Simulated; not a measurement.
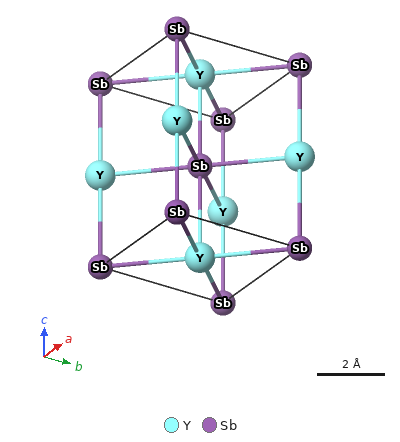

The structure as given in the input (ball-and-stick view of the cell of the calculation, seen at an oblique angle). An atom can appear more than once, as a periodic image.

# Geometry relaxation of YSb (part 1 of 2)

YSb (Immm, 4 atoms in the cell), computed with DFT r2SCAN, scalar-relativistic, plane waves, PAW, no spin polarisation.

The structure derives from an entry of the Crystallography Open Database. It belongs to a series of runs on one base structure; here: uniaxial strain along a, b, c and atoms relaxed: -2.0 %.

What the program printed
```
Engine: dft, aarch64-unknown-linux-gnu
Pseudopotentials: kind: paw
Pseudopotential: Y, paw, valence charge 11, recommended cutoff 500 eV (meta_gga), Y.paw
Pseudopotential: Sb, paw, valence charge 15, recommended cutoff 500 eV (meta_gga), Sb.paw
Functional definition: r2SCAN
  parameter k0 = 0.174
  parameter k1 = 0.065
  parameter a1 = 4.9479
  exchange = r2scan_x(k0 = k0, k1 = k1, a1 = a1)
  correlation = r2scan_c
Crystal: 4 atoms, lattice volume = 118.488 Å³
Basis set: ecut = 500 eV, 2973 PW (Γ), exchange–correlation on 128×144×192 points (64 copies of the dense FFT grid, shifted against one another)
Bands: 32, of which v1, the nominal top of the filled ones, is band 26 counted from 1 (25 counted from 0)
Symmetry: 16 space group operations
Space group: Immm (ITA 71), of the structure as read, at distance tolerance 4.9e-5 Å
k-points: 245 of 1152
Non-local potential: Y, projectors of the file, l = 0: 3, l = 1: 2, l = 2: 2, l = 3: 1
Non-local potential: Sb, projectors of the file, l = 0: 2, l = 1: 2, l = 2: 2, l = 3: 2
PAW form: soft (Blöchl's): semilocal exchange-correlation on the pseudo side does not see the compensation charge
PAW frozen core: Y, regenerated for the run's functional (the file was generated under x = pbe(κ = 0.804, μ = 0.2195149727645171), c = pbe(β = 0.06672455060314922))
PAW frozen core: Sb, regenerated for the run's functional (the file was generated under x = pbe(κ = 0.804, μ = 0.2195149727645171), c = pbe(β = 0.06672455060314922))
PAW one-centre angular grid: Y, 590 points (default); XC on 160 Gauss nodes
PAW one-centre angular grid: Sb, 590 points (default); XC on 160 Gauss nodes
Initial density: superposition of atomic densities (neutral atoms: chi_scale 0, normalization atom), corrected by the library's trained network
Initial wavefunctions: pseudopotential atomic-orbital guess
Functional: x = r2scan, c = r2scan; τ floored in thin density (d = 2e-4 eV/Å³)
SCF iter   1: F=—  HF=-20723.275791 eV  |F-HF|=—  |Δ(HF+E_count)|=         —  Δρ=6.57e-3  dr2=9.67e-2  dr2_τ=1.42e-2  ethr=1.77e-3  ⟨swp⟩=6.0  Hψ=31618  notcnv=0
preconditioner: auto → Kerker (q_TF=auto, 2.378 Å⁻¹)  [metal: Δε(μ)=0.037 eV  Ē_g=6.663 eV  σ=0.100 eV  W_gap=0.20  n_scr=28 (ndim 8)  ℏωp=13.6 eV  f_vac=0.000  D(μ)=0.42/eV (n_scr^D=0)]
SCF iter   2: F=—  HF=-20723.335497 eV  |F-HF|=—  |Δ(HF+E_count)|=   5.97e-2  Δρ=4.31e-3  dr2=4.35e-2  dr2_τ=4.64e-4  ethr=1.86e-4  ⟨swp⟩=2.0  Hψ=12820  notcnv=0  defer=401
SCF iter   3: F=—  HF=-20723.326311 eV  |F-HF|=—  |Δ(HF+E_count)|=   9.19e-3  Δρ=7.15e-4  dr2=4.16e-4  dr2_τ=1.18e-4  ethr=8.36e-5  ⟨swp⟩=2.1  Hψ=11622  notcnv=0  defer=401
SCF iter   4: F=—  HF=-20723.326853 eV  |F-HF|=—  |Δ(HF+E_count)|=   5.42e-4  Δρ=2.35e-4  dr2=4.00e-5  dr2_τ=3.32e-6  ethr=8.01e-7  ⟨swp⟩=2.0  Hψ=10889  notcnv=0  defer=401
SCF iter   5: F=—  HF=-20723.326913 eV  |F-HF|=—  |Δ(HF+E_count)|=   5.96e-5  Δρ=7.74e-5  dr2=7.90e-6  dr2_τ=1.53e-7  ethr=7.70e-8  ⟨swp⟩=3.0  Hψ=14128  notcnv=0  defer=401
SCF iter   6: F=—  HF=-20723.326919 eV  |F-HF|=—  |Δ(HF+E_count)|=   6.03e-6  Δρ=1.42e-5  dr2=4.45e-7  dr2_τ=3.33e-9  ethr=1.52e-8  ⟨swp⟩=2.0  Hψ=10903  notcnv=0  defer=401
SCF iter   7: F=-20723.326919 eV  HF=-20723.326919 eV  |F-HF|=1.17e-8  |Δ(HF+E_count)|=   1.26e-7  Δρ=3.78e-6  dr2=2.93e-8  dr2_τ=5.02e-10  ethr=1.92e-10  ⟨swp⟩=14.7  Hψ=54507  notcnv=0
SCF 1 converged in 7 iterations: F = -20723.326919 eV  dr2 = 2.93e-8
  greatest PAW one-centre occupation: 0.996 electrons in one spin orbital (limit 2), on the Y atom at site 1 (counted from 0), in its partial waves of l = 0
relax step   1: F+E_penalty+E_count = -20723.32691874 eV  Δ(F+E_penalty+E_count) = +0.000e0 eV  max|allowed force component| = 6.508e-29 eV/Å  Δτ_max = 0.0000 Å  P = +0.673 GPa  Ω = 118.488 Å³  fix = [a, alpha, beta, gamma]  reactions: a +1.956 GPa  (7 SCF iters, dr2 threshold 1.00e-7 eV, accepted)
Crystal: 4 atoms, lattice volume = 118.799 Å³
Basis set: ecut = 500 eV, 2985 PW (Γ), exchange–correlation on 128×144×192 points (64 copies of the dense FFT grid, shifted against one another)
Initial density: handed on by an earlier stage of this run
Initial wavefunctions: those handed on with the density
iter 1 solved again at ethr=3.00e-6 eV; its pass at ethr=3.10e-3 eV (dr2=1.56e-3 eV) is discarded
SCF iter   1: F=—  HF=-20723.325808 eV  |F-HF|=—  |Δ(HF+E_count)|=         —  Δρ=8.09e-4  dr2=1.39e-3  dr2_τ=2.09e-3  ethr=3.00e-6  ⟨swp⟩=2.0  Hψ=45689  notcnv=0
preconditioner: auto → Kerker (q_TF=auto, 2.377 Å⁻¹)  [metal: Δε(μ)=0.013 eV  Ē_g=6.509 eV  σ=0.100 eV  W_gap=0.07  n_scr=28 (ndim 8)  ℏωp=13.6 eV  f_vac=0.000  D(μ)=0.41/eV (n_scr^D=0)]
SCF iter   2: F=—  HF=-20723.328380 eV  |F-HF|=—  |Δ(HF+E_count)|=   2.57e-3  Δρ=5.20e-4  dr2=5.87e-4  dr2_τ=6.01e-6  ethr=2.68e-6  ⟨swp⟩=2.0  Hψ=13918  notcnv=0
SCF iter   3: F=—  HF=-20723.328205 eV  |F-HF|=—  |Δ(HF+E_count)|=   1.75e-4  Δρ=1.29e-4  dr2=2.29e-5  dr2_τ=2.67e-6  ethr=1.13e-6  ⟨swp⟩=2.0  Hψ=9800  notcnv=0
SCF iter   4: F=—  HF=-20723.328230 eV  |F-HF|=—  |Δ(HF+E_count)|=   2.46e-5  Δρ=7.44e-5  dr2=5.64e-6  dr2_τ=2.77e-7  ethr=4.41e-8  ⟨swp⟩=2.0  Hψ=11243  notcnv=0
SCF iter   5: F=-20723.328238 eV  HF=-20723.328238 eV  |F-HF|=1.57e-7  |Δ(HF+E_count)|=   8.07e-6  Δρ=1.35e-5  dr2=2.06e-7  dr2_τ=8.29e-9  ethr=7.69e-10  ⟨swp⟩=8.6  Hψ=56198  notcnv=0
SCF 2 converged in 5 iterations: F = -20723.328238 eV  dr2 = 2.06e-7
relax step   2: F+E_penalty+E_count = -20723.32823803 eV  Δ(F+E_penalty+E_count) = -1.319e-3 eV  max|allowed force component| = 5.916e-30 eV/Å  Δτ_max = 0.0000 Å  P = +0.468 GPa  Ω = 118.799 Å³  energy of the carried Pulay correction = -5.142e-5 eV  fix = [a, alpha, beta, gamma]  reactions: a +1.572 GPa  (5 SCF iters, dr2 threshold 4.00e-7 eV, accepted)
Crystal: 4 atoms, lattice volume = 118.617 Å³
Basis set: ecut = 500 eV, 2977 PW (Γ), exchange–correlation on 128×144×192 points (64 copies of the dense FFT grid, shifted against one another)
iter 1 solved again at ethr=1.40e-7 eV; its pass at ethr=3.10e-3 eV (dr2=7.27e-5 eV) is discarded
SCF iter   1: F=—  HF=-20723.328313 eV  |F-HF|=—  |Δ(HF+E_count)|=         —  Δρ=2.33e-4  dr2=1.13e-4  dr2_τ=2.16e-4  ethr=1.40e-7  ⟨swp⟩=3.1  Hψ=42324  notcnv=0
preconditioner: auto → Kerker (q_TF=auto, 2.378 Å⁻¹)  [metal: Δε(μ)=0.040 eV  Ē_g=6.513 eV  σ=0.100 eV  W_gap=0.22  n_scr=28 (ndim 8)  ℏωp=13.6 eV  f_vac=0.000  D(μ)=0.42/eV (n_scr^D=0)]
SCF iter   2: F=—  HF=-20723.328605 eV  |F-HF|=—  |Δ(HF+E_count)|=   2.92e-4  Δρ=1.49e-4  dr2=4.60e-5  dr2_τ=5.76e-7  ethr=1.40e-7  ⟨swp⟩=2.0  Hψ=14218  notcnv=0
SCF iter   3: F=—  HF=-20723.328592 eV  |F-HF|=—  |Δ(HF+E_count)|=   1.31e-5  Δρ=3.66e-5  dr2=2.04e-6  dr2_τ=2.65e-7  ethr=8.84e-8  ⟨swp⟩=2.0  Hψ=9802  notcnv=0
SCF iter   4: F=—  HF=-20723.328594 eV  |F-HF|=—  |Δ(HF+E_count)|=   1.96e-6  Δρ=1.92e-5  dr2=4.06e-7  dr2_τ=1.86e-8  ethr=3.92e-9  ⟨swp⟩=2.0  Hψ=11265  notcnv=0
SCF iter   5: F=-20723.328594 eV  HF=-20723.328594 eV  |F-HF|=2.29e-8  |Δ(HF+E_count)|=   4.76e-7  Δρ=4.50e-6  dr2=2.56e-8  dr2_τ=1.08e-9  ethr=3.97e-10  ⟨swp⟩=10.2  Hψ=52641  notcnv=0
SCF 3 converged in 5 iterations: F = -20723.328594 eV  dr2 = 2.56e-8
relax step   3: F+E_penalty+E_count = -20723.32859423 eV  Δ(F+E_penalty+E_count) = -3.562e-4 eV  max|allowed force component| = 1.948e-28 eV/Å  Δτ_max = 0.0000 Å  P = +0.576 GPa  Ω = 118.617 Å³  energy of the carried Pulay correction = -2.274e-5 eV  fix = [a, alpha, beta, gamma]  reactions: a +1.713 GPa  (5 SCF iters, dr2 threshold 2.07e-7 eV, accepted)
Initial wavefunctions: pseudopotential atomic-orbital guess (no wavefunctions were taken with the density)
iter 1 solved again at ethr=4.10e-7 eV; its pass at ethr=3.10e-3 eV (dr2=2.13e-4 eV) is discarded
SCF iter   1: F=—  HF=-20723.328619 eV  |F-HF|=—  |Δ(HF+E_count)|=         —  Δρ=9.65e-6  dr2=3.41e-8  dr2_τ=8.26e-8  ethr=4.10e-7  ⟨swp⟩=3.1  Hψ=50409  notcnv=0
eigensolver tolerance schedule: the retry pair's looser diagonalisation over-reported the residual by 6261.08 of it (diagonalisation noise at 4.83 of the residual, at the tolerance the schedule requests for it); recorded, not acted on — ethr = c·dr2/N_el stays at c = 1.0e-1
preconditioner: auto → Kerker (q_TF=auto, 2.378 Å⁻¹)  [metal: Δε(μ)=0.042 eV  Ē_g=6.514 eV  σ=0.100 eV  W_gap=0.23  n_scr=28 (ndim 8)  ℏωp=13.6 eV  f_vac=0.000  D(μ)=0.42/eV (n_scr^D=0)]
SCF iter   2: F=—  HF=-20723.328618 eV  |F-HF|=—  |Δ(HF+E_count)|=   8.56e-7  Δρ=5.60e-6  dr2=1.78e-8  dr2_τ=6.53e-9  ethr=6.55e-11  ⟨swp⟩=3.0  Hψ=17049  notcnv=0
SCF iter   3: F=—  HF=-20723.328618 eV  |F-HF|=—  |Δ(HF+E_count)|=   3.25e-8  Δρ=2.11e-6  dr2=5.18e-9  dr2_τ=4.78e-10  ethr=3.42e-11  ⟨swp⟩=2.1  Hψ=9604  notcnv=0
SCF iter   4: F=—  HF=-20723.328618 eV  |F-HF|=—  |Δ(HF+E_count)|=   6.34e-9  Δρ=5.88e-7  dr2=4.51e-10  dr2_τ=2.84e-11  ethr=9.97e-12  ⟨swp⟩=2.0  Hψ=10901  notcnv=0
SCF iter   5: F=—  HF=-20723.328618 eV  |F-HF|=—  |Δ(HF+E_count)|=  4.47e-10  Δρ=1.85e-7  dr2=4.27e-11  dr2_τ=7.59e-12  ethr=1.00e-12  ⟨swp⟩=2.0  Hψ=9827  notcnv=0
SCF iter   6: F=—  HF=-20723.328618 eV  |F-HF|=—  |Δ(HF+E_count)|=  1.09e-11  Δρ=7.08e-8  dr2=7.44e-12  dr2_τ=1.31e-12  ethr=1.00e-12  ⟨swp⟩=1.0  Hψ=7840  notcnv=0
SCF iter   7: F=-20723.328618 eV  HF=-20723.328618 eV  |F-HF|=3.64e-12  |Δ(HF+E_count)|=  3.64e-12  Δρ=2.76e-8  dr2=9.59e-13  dr2_τ=3.05e-13  ethr=1.00e-12  ⟨swp⟩=5.1  Hψ=30036  notcnv=0
SCF 4 converged in 7 iterations: F = -20723.328618 eV  dr2 = 9.59e-13
relax step   4: F+E_penalty+E_count = -20723.32861777 eV  Δ(F+E_penalty+E_count) = -2.354e-5 eV  max|allowed force component| = 1.430e-28 eV/Å  Δτ_max = 0.0000 Å  P = +0.576 GPa  Ω = 118.617 Å³  fix = [a, alpha, beta, gamma]  reactions: a +1.713 GPa  stress off target by 1.05e-2 GPa on what of the cell is left free  SCF on the basis re-selected at this cell (its energy is not comparable with the rows above)  (7 SCF iters)
```

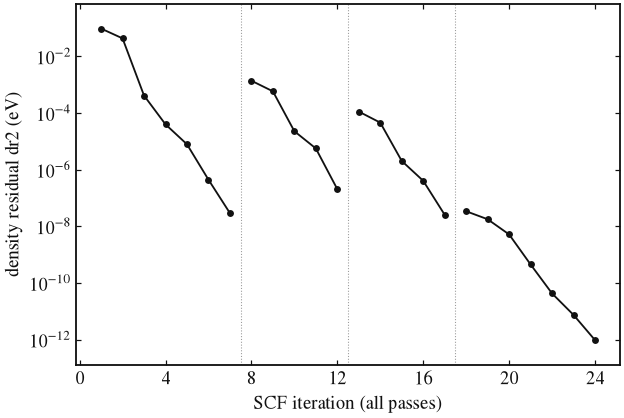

Convergence of the self-consistent field: density residual dr2 against the SCF iteration. The dotted lines part the SCF passes of the relaxation: geometry steps, rejected trials and re-solves on a re-selected basis. The passes take 7, 5, 5 and 7 iterations.

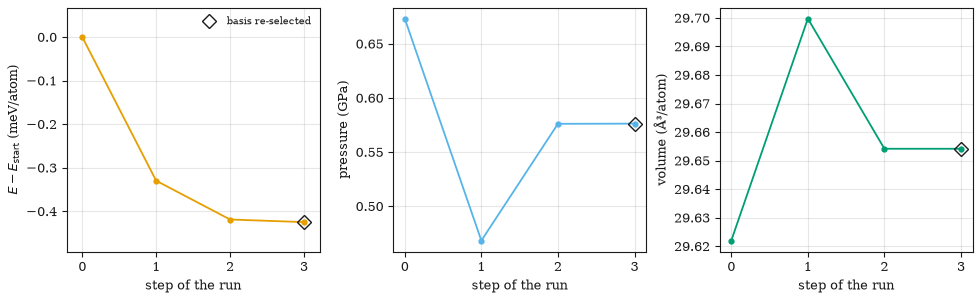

Progress of the relaxation, step by step (the first geometry is step 0 here and step 1 in the log).

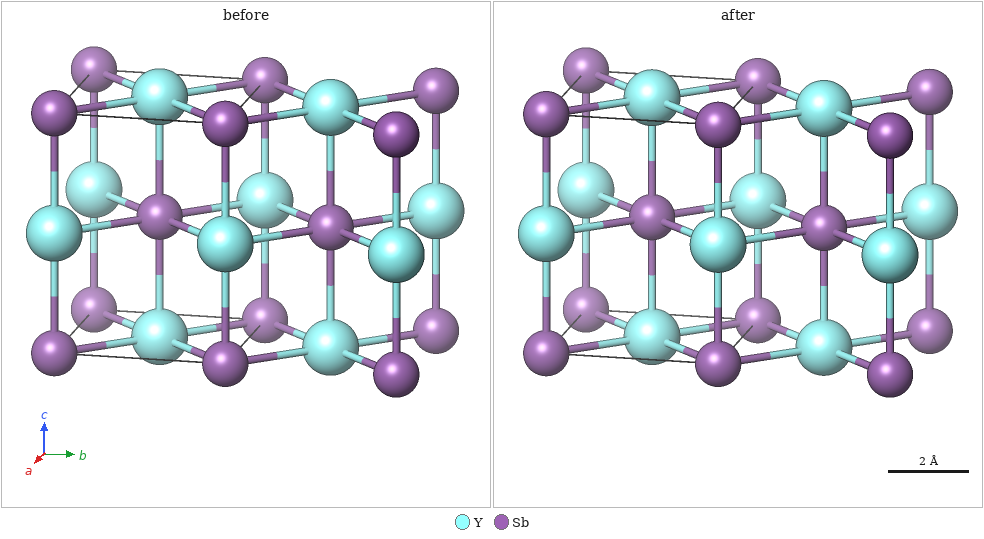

Before (left) and after (right) the relaxation, at one scale (ball-and-stick view of the cell of the calculation, repeated 1 × 2 × 1, seen slightly off an axis). The atoms keep their places relative to the cell (all moves are under 0.005 Å). Cell: a stays at 4.303 Å, b 4.413 → 4.435 Å (+0.5 %), c 6.240 → 6.216 Å (−0.4 %). Volume +0.1 %. Among the contacts that change: Y1–Sb4 3.120 → 3.108 Å, Y1–Sb3 3.082 → 3.090 Å. The space group stays Immm (No. 71). The energy falls by 0.4 meV per atom in 2 geometry steps. All forces vanish by symmetry, so only the cell relaxes. The pressure goes from 0.67 to 0.58 GPa. A last SCF at the same geometry on a re-selected plane-wave basis shifts the energy by next to nothing (0.0 meV per atom). (Atoms are counted from 1 in the order of the input.)

The r2SCAN cell relaxation behind this (4 atoms in its input) took 7.6 min of wall time on one thread of Arm Neoverse V2, with a peak memory of 1.2 GiB. Command: `dft run input.yaml --threads 1 --pin off --max-ram 2560MiB --backend cpu --events-out ev --progress --plain --runs-dir out`. The host was shared, so the time is rough. The program was a development build.
